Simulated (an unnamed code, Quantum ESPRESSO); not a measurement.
# CeS (Fm-3m): phonons and their coupling to the electrons, part 4 of 4

How strong is the electron-phonon coupling in CeS (Fm-3m)?

Quantum ESPRESSO 7.5; DFT PBEsol, scalar-relativistic, plane waves, PseudoDojo norm-conserving, 4f in core pseudopotentials.

So far, logarithmic mean frequency weighted by the coupling (K): step 10 (sums over the zone) 159. Also electron-phonon coupling constant: step 10 0.548.

## (11) Cross-check with the unnamed code (continued)

Level of this step: DFT PBEsol, scalar-relativistic, plane waves, norm-conserving pseudopotentials, 4f in core (unnamed code).

The alpha^2 F has structure finer than the step of the table below, so its rows give means over 2 meV, whole bins alone (the curve runs from 0.067 to 34.0 meV). Peaks (meV: height): 11.1: 1.13, 11.9: 1.00, 33.2: 2.18, 33.5: 1.31.

Alpha^2 F against phonon energy; means over each step:

```tsv
phonon energy (meV)	alpha^2 F
2	0.00247
4	0.00884
6	0.0182
8	0.0332
10	0.320
12	0.708
14	0.148
16	0
18	0
20	0
22	0
24	0
26	0
28	0
30	0
32	0.441
```

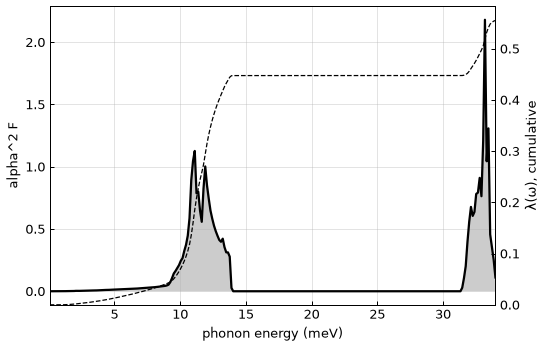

Alpha^2 F, plotted against phonon energy. The dashed line is the running λ.

## (12) The two compared: QE PseudoDojo and the unnamed code, PseudoDojo

Numbers from this step:

```
root-mean-square difference             : 0.24 cm⁻¹
largest difference                      : 0.35 cm⁻¹
root-mean-square difference on the path : 0.2 cm⁻¹
largest difference on the path          : 0.4 cm⁻¹
```

The 12 of 45 modes that differ most. Frequencies side by side:

```tsv
q (reciprocal lattice)	mode	QE PseudoDojo (cm⁻¹)	unnamed code, PseudoDojo (cm⁻¹)
0 0 0	4	268	268.3
0 0 0.25	5	269.9	270.2
0 0 0.25	6	269.9	270.2
0 0 -0.5	4	261.7	262.1
0 0 -0.5	5	261.7	262.1
0 0 -0.5	6	272.1	272.4
0 0.25 0.25	1	53.63	53.94
0 0.25 0.25	2	53.63	53.94
0 0.25 0.25	6	273.5	273.8
0 0.25 -0.25	5	267.9	268.2
0 0.25 -0.25	6	270.9	271.2
0.25 -0.5 -0.25	6	267.3	267.7
```

The two runs side by side. Further quantities:

```tsv
quantity	QE PseudoDojo	unnamed code, PseudoDojo
λ	0.548	0.556
ω_log (K)	159.4	154.8
```

The interpolated bands of the two lie on top of each other.

At the solved wavevectors the largest difference (acoustic modes at Γ apart) is 0.1 % of the highest mode.

## (13) Summary of results

```
space group after relaxation                                       : Fm-3m
volume per atom                                                    : 24.3 Å³
highest optical zone-centre mode (no LO-TO term)                   : 268.0 cm⁻¹
q mesh                                                             : 4×4×4
lowest mode on the q mesh (acoustic ones at the zone centre apart) : 53.6 cm⁻¹
zero-point energy per atom                                         : 32.8 meV
heat capacity at 300 K                                             : 23.2 J/(mol atoms K)
vibrational entropy at 300 K                                       : 33.8 J/(mol atoms K)
coupling constant for broadenings of 0.01 to 0.04 Ry               : 0.52 to 0.59
logarithmic mean frequency over the same range                     : 159 to 160 K
imaginary modes on the q mesh                                      : none
largest difference from the unnamed code, PseudoDojo                         : 0.35 cm⁻¹
```

In words: λ is about 0.54 and holds within 15 % over the middle broadenings, a moderate coupling. λ is 0.55 by Gaussian broadening on the dense mesh and 0.56 by the unnamed code's sums without a broadening; neither is converged in the meshes. CeS (Fm-3m) is dynamically stable on the 4×4×4 mesh; its spectrum reaches 275 cm⁻¹. At the PBEsol level the optical modes of CeS (Fm-3m) at the zone centre lie at 268 cm⁻¹. QE PseudoDojo and the unnamed code, PseudoDojo agree to 0.35 cm⁻¹ (0.1 % of the highest mode compared) on all solved modes but the acoustic ones at Γ, without the LO-TO term. These are harmonic frequencies at zero temperature: anharmonic shifts and linewidths and thermal expansion are left out. Spin-orbit coupling is left out, which can matter for the heavy elements here. In a metal the frequencies hang on the k mesh and the smearing, most of all near Kohn anomalies. The runs are without spin polarisation, although the cell has an odd electron count or an open d or f shell, so a magnetic state was not tested. The 4f electrons are frozen in the core as for a trivalent ion, in files made for PBE, so their moments and any magnetic order are left out. The relaxation ran at 40 Ry, under the 52 Ry recommended for these files; the stress of so short a basis can leave the cell about one per cent too small. The unnamed code warns that the cutoff lies 23 % under the one recommended for these files; agreement at one cutoff is not convergence.

Cost of the run (unnamed code, DFPT phonons and electron-phonon coupling, PBEsol, CeS, 2 atoms, k-mesh 12×12×12, cutoff 544.2 eV, q-mesh 4×4×4): 9.1 min of wall time on 4 threads of Arm Neoverse V1, shared host.

[Host names and launcher messages were left out of these logs when they were recorded.]

[Logs are printed without paths, hosts, clocks, repeated set-up lines and the standing remarks that a program may print on its own settings, such as how far it seeks lower states.]

[Hosts, paths, dates, database ids (printed as entryN), source tags and the programs' standing remarks are cut or masked in the printed files.]
